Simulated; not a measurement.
## LiB (Imma): phonon inputs changed

Wanted: the effect of changed and faulty phonon settings on LiB (Imma).

Calculated with an electronic-structure code; DFT PBEsol, scalar-relativistic, plane waves, PAW; PAW set soft_1.

## (1) Set-up

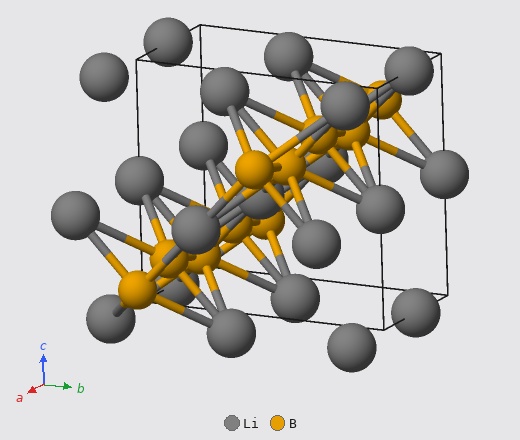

The starting structure, seen slightly off an axis (lithium grey, boron orange). 2×1×1 cells are drawn. This picture shows the conventional cell, with its axes. Bonds to atoms that aren't drawn are left out. Some periodic images of atoms are drawn too.

## (2) Zone-centre response

The cell comes from relaxations at this level that are not shown. The zone centre comes first: it holds the modes that light can see, as far as symmetry allows. No field response is asked, since the mesh shows no gap.

Input file input.yaml:

```yaml
crystal:
  lattice:
    - [-1.5353408356, 3.0506491224, 2.8153985722]
    - [1.5353408356, -3.0506491224, 2.8153985722]
    - [1.5353408356, 3.0506491224, -2.8153985722]
  atoms:
    - { symbol: Li, position: [0.5, 0.5, 0.0] }
    - { symbol: Li, position: [0.0, 0.5, 0.5] }
    - { symbol: B, position: [0.5283069027, 0.7783069027, 0.75] }
    - { symbol: B, position: [0.4716930973, 0.2216930973, 0.25] }
kpoints:
  mp_grid: { grid: [16, 16, 16] }
hamiltonian:
  xc: pbesol
  pseudopotentials: { kind: paw, paw: { folder: soft_1 }, xc_functional: pbe }
scf:
  occupations: { method: methfessel_paxton, width: 0.2 }
output:
  eigenvalues: true
phonons:
  method: dfpt
```

On the command line:

```bash
$ dft run input.yaml --threads 4 --pin off --max-ram 10240MiB --backend cpu --events-out ev --progress --plain --runs-dir out
```

Numbers of over 12 decimals in the logs are rounded to 6 here.

What it wrote:

```text
zone centre: on kpoints.mp_grid the ground state, and the responses unless they are solved on pairs of k-points, stand on 1098 of the mesh's 4096 k-points, reduced under 2 symmetry operations, with k and −k counted as one. Each operation leaves every solved displacement unchanged or reverses it
Engine: dft, aarch64-unknown-linux-gnu
Pseudopotentials: kind: paw
Pseudopotential: Li, paw, valence charge 3, recommended cutoff 420 eV (normal), soft_1/Li.paw
Pseudopotential: B, paw, valence charge 3, recommended cutoff 420 eV (normal), soft_1/B.paw
Functional definition: PBEsol
  exchange = pbesol_x
  correlation = pbesol_c
Crystal: 4 atoms, lattice volume = 52.747 Å³
Basis set: ecut = 420 eV, 1047 PW (Γ), exchange–correlation on 60×60×60 points (8 copies of the dense FFT grid, shifted against one another)
Bands: 10, of which v1, the nominal top of the filled ones, is band 6 counted from 1 (5 counted from 0)
Symmetry: 8 space group operations
k-points: 1098 of 4096 (irreducible under 2 space group operations, time reversal used)
Non-local potential: Li, projectors of the file, l = 0: 3, l = 1: 2, l = 2: 1
Non-local potential: B, projectors of the file, l = 0: 2, l = 1: 2, l = 2: 1
PAW form: soft (Blöchl's): semilocal exchange-correlation on the pseudo side does not see the compensation charge
PAW frozen core: B, regenerated for the run's functional, and the local potential with it (the file was generated under x = pbe(κ = 0.804, μ = 0.219515), c = pbe(β = 0.066725))
PAW one-centre angular grid: Li, 110 points (default); XC on 64 Gauss nodes
PAW one-centre angular grid: B, 110 points (default); XC on 64 Gauss nodes
Initial density: superposition of atomic densities (chi_scale 0.1, normalization cell, long waves kept (reshape's long-wave potential 0.01 eV rms))
Initial wavefunctions: pseudopotential atomic-orbital guess
Functional: x = pbesol(κ = 0.804, μ = 0.123457), c = pbesol(β = 0.046)
SCF iter   1: F=—  HF=-713.443624 eV  |F-HF|=—  |Δ(HF+E_count)|=         —  Δρ=6.85e-2  dr2=5.14e0  ethr=3.10e-3  ⟨swp⟩=5.1  Hψ=67183  notcnv=0
preconditioner: auto → none  [insulator: Δε(μ)=0.352 eV  Ē_g=10.058 eV  σ=0.200 eV  W_gap=0.97  n_scr=6 (ndim 8)  ℏωp=14.5 eV  f_vac=0.000  D(μ)=0.03/eV (n_scr^D=0)  ε∞_Penn≈3.1]
SCF iter   2: F=—  HF=-711.631469 eV  |F-HF|=—  |Δ(HF+E_count)|=    1.81e0  S|Δr|=    0.00e0  Δρ=2.04e-2  dr2=3.08e-1  ethr=3.10e-3  ⟨swp⟩=2.9  Hψ=30893  notcnv=0
SCF iter   3: F=—  HF=-711.549981 eV  |F-HF|=—  |Δ(HF+E_count)|=   8.15e-2  S|Δr|=    0.00e0  Δρ=4.74e-3  dr2=6.58e-3  ethr=2.57e-3  ⟨swp⟩=2.2  Hψ=23473  notcnv=0
SCF iter   4: F=—  HF=-711.551832 eV  |F-HF|=—  |Δ(HF+E_count)|=   1.85e-3  S|Δr|=    0.00e0  Δρ=4.14e-4  dr2=2.83e-4  ethr=5.48e-5  ⟨swp⟩=2.1  Hψ=15077  notcnv=0
SCF iter   5: F=—  HF=-711.551812 eV  |F-HF|=—  |Δ(HF+E_count)|=   1.95e-5  S|Δr|=    0.00e0  Δρ=1.57e-4  dr2=3.07e-5  ethr=2.35e-6  ⟨swp⟩=2.0  Hψ=14475  notcnv=0
SCF iter   6: F=—  HF=-711.551814 eV  |F-HF|=—  |Δ(HF+E_count)|=   1.40e-6  S|Δr|=    0.00e0  Δρ=1.31e-5  dr2=1.59e-7  ethr=2.56e-7  ⟨swp⟩=2.0  Hψ=13468  notcnv=0
SCF iter   7: F=—  HF=-711.551813 eV  |F-HF|=—  |Δ(HF+E_count)|=   3.42e-7  S|Δr|=    0.00e0  Δρ=2.82e-6  dr2=9.66e-9  ethr=1.33e-9  ⟨swp⟩=2.1  Hψ=13414  notcnv=0
SCF iter   8: F=—  HF=-711.551813 eV  |F-HF|=—  |Δ(HF+E_count)|=   2.52e-9  S|Δr|=    0.00e0  Δρ=1.60e-7  dr2=2.12e-11  ethr=8.05e-11  ⟨swp⟩=2.3  Hψ=13762  notcnv=0
SCF iter   9: F=-711.551813 eV  HF=-711.551813 eV  |F-HF|=1.14e-13  |Δ(HF+E_count)|=  8.75e-12  S|Δr|=    0.00e0  Δρ=2.73e-8  dr2=2.47e-13  ethr=1.00e-12  ⟨swp⟩=6.2  Hψ=54428  notcnv=0
SCF 1 converged in 9 iterations: F = -711.551813 eV  dr2 = 2.47e-13
  greatest PAW one-centre occupation: 1.000 electrons in one spin orbital (limit 2), on the Li atom at site 0 (counted from 0), in its partial waves of l = 0
DFPT response loops at Γ: preconditioner auto → Kerker (q_TF=auto, 2.132 Å⁻¹) (partly filled bands, converged f_vac=0.000); β = 1.00, the filter's whole step (`scf.mixing.beta` (0.50) is not read by the response loops under this deck's `scf.mixing.preconditioner`; to damp them name `kerker` or `kerker_dos`, under which they read `scf.mixing.beta`, and type it under 1.00, their step now; both keys bind the ground state too); Broyden in place of MSR1
SCF converged after 9 iterations
Stability not checked: this state was not tested for a lower state beside it, because cold or Methfessel-Paxton smearing, or corrected tetrahedra, fill the levels in a way that the test cannot read (fill_not_monotonic; see scf.lower_state_search)
Free energy (F): -711.551813 eV
Harris-Foulkes:  -711.551813 eV  (|F-HF|=1.14e-13)
Internal energy: -711.552691 eV  (E = F + TS)
E sigma→0 (E₀):  -711.552033 eV
Entropy (-TS):   0.000878 eV (0.219 meV/atom)
Fermi energy:    2.882955 eV
--- Per-component energies (eV) ---
  E_band       = -182.252930
  E_kinetic    = 128.249930
  E_local      = -407.404427  (includes V_loc(G=0)·N_el)
  E_nonlocal   = -21.121395
  E_hartree    = 127.156105
  E_xc         = -81.239434
  E_vxc        = -97.764664  (∫ρ·V_xc dr)
  E_paw        = -195.629881  (= ΣΔE_a)
  E_vpaw       = -38.525103  (= ΣTr[D̂ρ^β])
  E_aug_tail   = 0.000523  (compensation charges beyond the density's cutoff)
  E_ewald      = -261.593532
  E_core_change = 0.029422  (= ΣΔE_core)
  E_smearing   = 0.000878  (= −TS)
  E_closure    = -0.000000  (closes the sum)
  Σ components = -711.551813   (vs F -711.551813, Δ=0.00e0)
--- Band table (eV; the first three rows and the last of 1098) ---
  k-point 0: bands = ["-42.2425", "-42.2258", "-6.9661", "-0.1129", "-0.0598", "0.0638", "3.9070", "7.9081", "9.7940", "10.1579"]
  k-point 1: bands = ["-42.2420", "-42.2257", "-6.9236", "-0.2135", "-0.0710", "0.1463", "3.9706", "7.7787", "9.6795", "10.3244"]
  k-point 2: bands = ["-42.2408", "-42.2254", "-6.7966", "-0.5699", "0.0553", "0.3096", "4.1544", "7.4103", "9.3006", "9.9651"]
  k-point 1097: bands = ["-42.2343", "-42.2335", "-6.7536", "-0.6583", "-0.4300", "-0.0938", "2.7353", "9.3536", "11.0332", "11.5242"]
--- Phonons (Γ-DFPT): 6 representative perturbations + reference, on 1098 of 4096 k-points (Σ response iterations 18) ---
  k mesh reduced under 2 symmetry operations, with k and −k counted as one. Each operation leaves every solved displacement unchanged or reverses it
  ASR residual: 1.886e-5 → 0.000e0 eV/Å²; symmetrization residual: 3.195e-7 eV/Å²
  ASR residual per site (eV/Å²): 1.89e-6 1.89e-6 1.89e-5 1.89e-5
  Γ frequencies (cm⁻¹): 0.00 0.00 0.00 214.15 220.19 229.38 249.14 526.78 557.19 577.33 577.33 1342.65
  non-analytic LO–TO correction: not included (Born effective charges unavailable; polar crystals: no LO–TO splitting at Γ)
```

Run time: 75 s. Hardware: 4 threads of Arm Neoverse V1, shared host; peak memory 2.1 GiB; 4.8 min of CPU time.

Numbers from this step:

```
volume per atom                                         : 13.19 Å³
gap on the k-mesh                                       : 0 eV
sum-rule residual before enforcement                    : 1.89e-5 eV/Å²
point group                                             : mmm
highest optical mode at the zone centre (no LO-TO term) : 1343 cm⁻¹
lowest optical zone-centre mode                         : 214.2 cm⁻¹
```

Patterns of degenerate modes are one choice out of their space. The modes at Γ (shares of kinetic energy by element, %):

```
mode  frequency (cm⁻¹)      symmetry  Li %  B %
   1               0.0      acoustic    39   61
   2               0.0      acoustic    39   61
   3               0.0      acoustic    39   61
   4             214.2            Au   100    0
   5             220.2           B1u    83   17
   6             229.4           B2u    83   17
   7             249.1           B3u    61   39
   8             526.8           B3g     0  100
   9             557.2           B2u    77   23
  10             577.3  not assigned     0  100
  11             577.3  not assigned    78   22
  12            1342.7           B2g     0  100
```

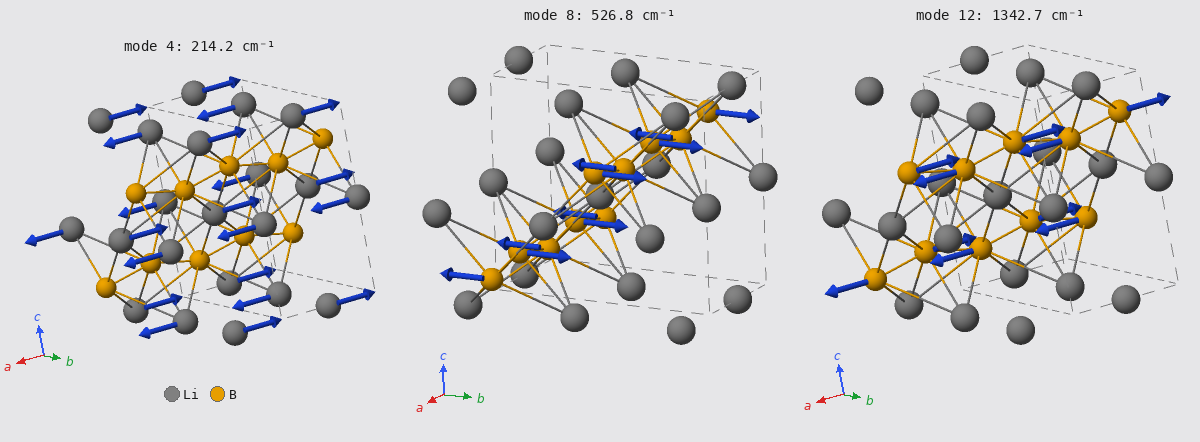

Displacement patterns of modes 4, 8 and 12 at Γ; arrows are exaggerated. Bonds to atoms that aren't drawn are left out. 2×1×1 conventional cells are drawn. Some periodic images of atoms are drawn too.

Before it was imposed, the acoustic sum rule was missed by 1.9e-5 eV/Å². Small misses are needed for a sound result but don't prove that mesh and cutoff are converged. The lowest optical mode is real, 214 cm⁻¹.

## (3) Response at finite wavevector

Stability and thermal properties need the whole zone. Linear response on a 2×2×2 q mesh gives force constants as far as a supercell of that size would.

Changes to input.yaml since step 2:

```diff
@@ -21 +21,10 @@
   method: dfpt
+  qmesh: [2, 2, 2]
+  temperatures: { t_max: 1000, t_step: 50 }
+  qpath:
+    path:
+      - [[0.0, 0.0, 0.0], [0.5, -0.5, 0.5], [0.31332353, -0.31332353, 0.68667647]]
+      - [[-0.31332353, 0.31332353, 0.31332353], [0.0, 0.0, 0.0], [0.46292922, 0.46292922, -0.46292922]]
+      - [[0.53707078, -0.46292922, 0.46292922], [0.5, -0.5, 0.5]]
+      - [[0.0, 0.0, 0.0], [0.0, 0.5, 0.0], [0.25, 0.25, 0.25], [0.5, 0.0, 0.0], [0.0, 0.0, 0.0], [0.0, 0.0, 0.5], [0.25, 0.25, 0.25]]
+    npoints: 10
```

What it wrote:

```text
Warning: phonons: the dynamical matrix that this run interpolates holds no multipole term above the dipole-dipole one, and a site of this crystal is no centre of inversion, so its interpolated transverse optical and acoustic branches and sound speeds can stay off near Gamma, and the density of states and the thermodynamics with them. What a run solves at a wave vector of phonons.qpoints, Gamma apart, where the deck admits one, is free of this, and under fd what a larger phonons.supercell samples
[...]
Crystal: 4 atoms, lattice volume = 52.747 Å³
Basis set: ecut = 420 eV, 1047 PW (Γ), exchange–correlation on 60×60×60 points (8 copies of the dense FFT grid, shifted against one another)
Bands: 10, of which v1, the nominal top of the filled ones, is band 6 counted from 1 (5 counted from 0)
Symmetry: 8 space group operations
k-points: 621 of 4096
[...]
SCF iter   1: F=—  HF=-713.443623 eV  |F-HF|=—  |Δ(HF+E_count)|=         —  Δρ=6.85e-2  dr2=5.14e0  ethr=3.10e-3  ⟨swp⟩=5.1  Hψ=38047  notcnv=0
[...]
SCF iter   9: F=-711.551813 eV  HF=-711.551813 eV  |F-HF|=1.14e-13  |Δ(HF+E_count)|=  8.64e-12  S|Δr|=    0.00e0  Δρ=2.72e-8  dr2=2.47e-13  ethr=1.00e-12  ⟨swp⟩=6.2  Hψ=30842  notcnv=0
SCF 1 converged in 9 iterations: F = -711.551813 eV  dr2 = 2.47e-13
[...]
iter 1 solved again at ethr=7.08e-8 eV; its pass at ethr=3.10e-3 eV (dr2=8.49e-6 eV) is discarded
SCF iter   1: F=—  HF=-711.551813 eV  |F-HF|=—  |Δ(HF+E_count)|=         —  Δρ=2.53e-7  dr2=7.25e-11  ethr=7.08e-8  ⟨swp⟩=3.2  Hψ=54627  notcnv=0
eigensolver tolerance schedule: the retry pair's looser diagonalisation over-reported the residual by 117197.48 of it (diagonalisation noise at an unbounded share of the residual, at the tolerance the schedule requests for it); recorded, not acted on — ethr = c·dr2/N_el stays at c = 1.0e-1
[...]
SCF iter   2: F=—  HF=-711.551813 eV  |F-HF|=—  |Δ(HF+E_count)|=   1.16e-8  S|Δr|=    0.00e0  Δρ=2.75e-7  dr2=9.30e-11  ethr=1.00e-12  ⟨swp⟩=3.1  Hψ=11989  notcnv=0
[...]
SCF iter   4: F=-711.551813 eV  HF=-711.551813 eV  |F-HF|=3.52e-12  |Δ(HF+E_count)|=  5.80e-12  S|Δr|=    0.00e0  Δρ=6.85e-8  dr2=4.96e-12  ethr=1.00e-12  ⟨swp⟩=2.0  Hψ=22593  notcnv=0
SCF 2 converged in 4 iterations: F = -711.551813 eV  dr2 = 4.96e-12
phonons: the bands overlap, so this run is a metal and interpolates without the dipole-dipole term. If the crystal is really an insulator or semiconductor, its LO-TO splitting is missing
NSCF: frozen V_eff on 621 k-points
WARN: eigensolver did not converge in 125 slots of this pass, the one above among them; of largest residual over every band (k=477): 1 band(s) unlocked (lowest unlocked band 9, counted from 0; max residual 3.53e-3 eV among the unlocked bands, 3.53e-3 eV over every band); of lowest unlocked band (k=10): band 9
[...]
DFPT response loops at q = (0, 0, 0) (fractional): preconditioner auto → Kerker (q_TF=auto, 2.132 Å⁻¹) (partly filled bands, converged f_vac=0.000); β = 1.00, the filter's whole step (`scf.mixing.beta` (0.50) is not read by the response loops under this deck's `scf.mixing.preconditioner`; to damp them name `kerker` or `kerker_dos`, under which they read `scf.mixing.beta`, and type it under 1.00, their step now; both keys bind the ground state too); Broyden in place of MSR1
[...]
SCF converged after 9 iterations
[...]
Free energy (F): -711.551813 eV
[...]
Internal energy: -711.552691 eV  (E = F + TS)
E sigma→0 (E₀):  -711.552033 eV
Entropy (-TS):   0.000878 eV (0.219 meV/atom)
Fermi energy:    2.882955 eV
[...]
--- Band table (eV; the first three rows and the last of 621) ---
[...]
--- Phonons (Γ-DFPT): 6 representative perturbations + reference (Σ response iterations 18) ---
  ASR residual: 1.841e-5 → 0.000e0 eV/Å²; symmetrization residual: 1.187e-7 eV/Å²
  ASR residual per site (eV/Å²): 2.15e-6 2.15e-6 1.84e-5 1.84e-5
[...]
--- Phonons (arbitrary-q DFPT): 5 irreducible q on the 2×2×2 mesh ---
  q = [0.0000, 0.0000, 0.0000] (star 1, of the zone-centre solve; hermiticity 6.54e-9, symmetrization 1.32e-14): -0.00 -0.00 -0.00 214.15 220.19 229.38 249.14 526.78 557.19 577.33 577.33 1342.65
  q = [0.0000, 0.0000, -0.5000] (star 2, 6 solved perturbations in 9450 linear systems a pass and spin channel, the states on 2052 of 4096 k-point pairs; hermiticity 6.38e-9, symmetrization 1.00e-14): 199.17 199.17 283.48 283.48 324.89 324.89 434.43 434.43 591.90 591.90 1114.83 1114.83
[...]
q = [0.0000, -0.5000, -0.5000] (star 2, 9 solved perturbations on 1098 of 4096 k-point pairs; hermiticity 1.24e-8, symmetrization 1.45e-14): 75.97 105.16 190.19 207.82 230.39 238.25 326.08 418.73 546.78 569.99 642.77 1351.20
[...]
sum rule: each row above includes the acoustic sum rule's correction from the zone centre's row sums; it moved no ω² by more than (0.68 cm⁻¹)²
  mesh force constants: q→R imaginary residual 2.59e-17; ASR residual 1.841e-5 → 0.000e0 eV/Å²; symmetrization residual 7.105e-15 eV/Å²
  interpolated dispersion: 114 rows × 12 modes
  density of states and harmonic sums: on the 16×24×22 q-mesh, interpolated from the force constants of a 2×2×2 supercell (no non-analytic term)
  largest difference from the sums on the solved wave vectors: F 1.11e-2 eV, S 3.48e-5 and C_V 3.22e-5 eV/K
  zero-point energy: 0.338894 eV/cell   skipped modes (ω ≤ 0): 3   left out of the sums: 2.96e-5 of the cell's modes: C_V's classical limit lies that fraction below 3 k_B per atom; for a crystal, a wire or a layer, F and S can be off by more, and a phonons.interpolated_qmesh denser along its periods is the remedy for the sampling
```

Wall time 6.8 min (4 threads); peak memory 2.6 GiB.

This step gave:

```yaml
sum_rule_residual_before_enforcement: 1.84e-5 eV/Å²
lowest_frequency_on_the_path: 0 cm⁻¹
highest_frequency_on_the_path_or_at_a_solved_wavevector: 1351 cm⁻¹
mean_frequency: 455.6 cm⁻¹
lowest_mode_on_the_q_mesh_acoustic_modes_at_gamma_apart: 10.49 cm⁻¹
```

Frequencies (cm⁻¹) solved at each irreducible wavevector; negative means imaginary. Frequencies by wavevector, by row:

```
q in reciprocal lattice units  star  mode 1  mode 2  mode 3  mode 4  mode 10  mode 11  mode 12
                        0 0 0     1       0       0       0   214.2    577.3    577.3     1343
                     0 0 -0.5     2   199.2   199.2   283.5   283.5    591.9     1115     1115
                     0 -0.5 0     2   125.2   220.3   286.4   308.3    598.4     1110     1119
                  0 -0.5 -0.5     2      76   105.2   190.2   207.8      570    642.8     1351
               -0.5 -0.5 -0.5     1    10.5   157.8   209.8   250.4    612.6    652.3     1341
```

Symmetry leaves 5 wavevectors to solve. The lowest mode among them, the acoustic zeros apart, lies at q = (-0.5, -0.5, -0.5) and is real, 10.5 cm⁻¹.

## (4) Test: a path without a q mesh

The change under test: a path without a q mesh. Against the base run the input also has a cap on SCF iterations.

This step: DFT PBEsol, scalar-relativistic, plane waves, PAW.

input.yaml, the sections that differ from step 3:

```yaml
scf:
  occupations: { method: methfessel_paxton, width: 0.2 }
  max_iter: 70
phonons:
  method: dfpt
  qpath: { path: [[0, 0, 0], [0.5, 0, 0]], npoints: 10 }
# crystal, kpoints, hamiltonian, output: as in step 3
```

What it wrote:

```text
Error: invalid value for `phonons.qpath`: set with method: dfpt but no qmesh — the dispersion is interpolated from the force constants that qmesh's solves give; without qmesh the run has at most the zone centre's force constants, and it interpolates nothing from them; set qmesh ([4, 4, 4], say), the mesh of wave vectors that is solved, alongside qpath
```

Run time: 0.02 s. Hardware: 4 threads; peak memory 0.032 GiB.

The program refused the input before any cycle.

The program's message: “Error: invalid value for `phonons.qpath`: set with method: dfpt but no qmesh — the dispersion is interpolated from the force constants that qmesh's solves give; without qmesh the run has at most the z …”

The fault put into the input: a path without a q mesh.

(Part 1 of 2 ends here.)

[Logs are printed without paths, hosts, clocks, repeated set-up lines and the standing remarks that a program may print on its own settings, such as how far it seeks lower states.]

[Hosts, paths, dates, database ids (printed as entryN), source tags and the programs' standing remarks are cut or masked in the printed files.]
